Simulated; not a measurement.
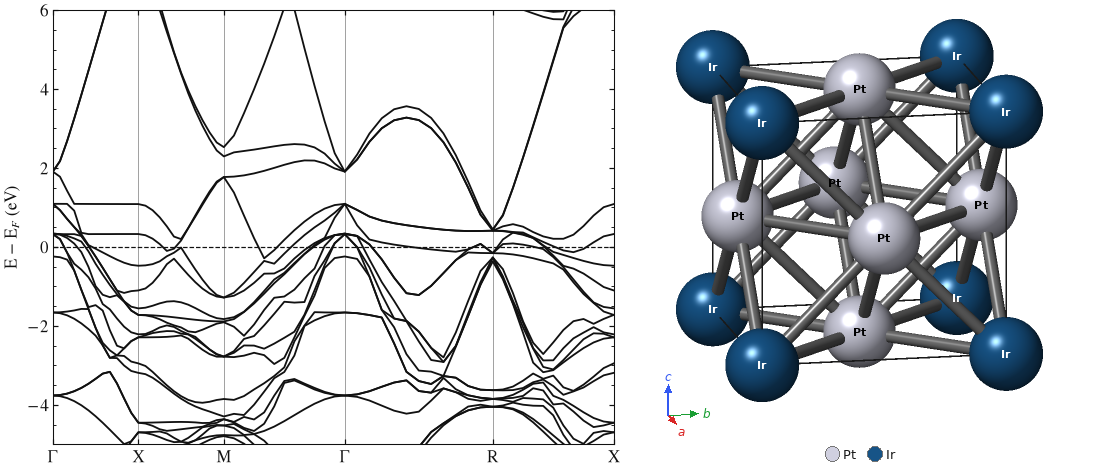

Band structure, beside the structure. Energies are counted from the Fermi level.

Input of the run:

```yaml
crystal:
  lattice:
    - [3.951253, 0.0, 0.0]
    - [0.0, 3.951253, 0.0]
    - [0.0, 0.0, 3.951253]
  atoms:
    - { symbol: Pt, position: [0.5, 0.5, 0.0] }
    - { symbol: Pt, position: [0.5, 0.0, 0.5] }
    - { symbol: Pt, position: [0.0, 0.5, 0.5] }
    - { symbol: Ir, position: [0.0, 0.0, 0.0] }
kpoints:
  mp_grid: { grid: [7, 7, 7] }
  band_path:
    path:
      - [0.0, 0.0, 0.0]
      - [0.0, 0.5, 0.0]
      - [0.5, 0.5, 0.0]
      - [0.0, 0.0, 0.0]
      - [0.5, 0.5, 0.5]
      - [0.0, 0.5, 0.0]
    npoints: 12
scf:
  occupations: { method: fermi_dirac, width: 0.05 }
hamiltonian:
  xc: r2scan
  pseudopotentials: { kind: all_electron, lapw: { basis_error: 0.002 } }
output:
  forces: true
  stress: true
  eigenvalues: true
```

System: IrPt₃, space group Pm-3m (No. 221), 4 atoms in the cell.

Computed with an electronic-structure code: r2SCAN, all-electron LAPW, no spin polarisation, no spin-orbit coupling, 7×7×7 k mesh, Fermi-Dirac smearing of 0.05 eV.

Metal, semiconductor or insulator?

A metal: bands cross the Fermi level along this path.

Which levels at M lie nearest to the Fermi level?

At M the nearest levels lie 1.28 eV below and 1.77 eV above the Fermi level.

Spin-orbit coupling is left out, which matters for Pt and Ir. The cell is at −7 GPa in this functional. The cell comes from a database of computed structures, and whether it is the stable form of this composition wasn't checked. Bands are joined in order of energy, so crossings between the computed points show as kinks or gaps.

Timing: the r2SCAN band structure behind this (4 atoms in its input) took 64 s of wall time on 2 threads of Intel Xeon Platinum 8375C (Ice Lake), with a peak memory of 0.73 GiB. Command: `dft run input.yaml --threads 2 --pin off --max-ram 8192MiB --backend cpu --events-out ev --progress --plain --runs-dir out`. The host was shared, so the time is rough. The program was a development build.
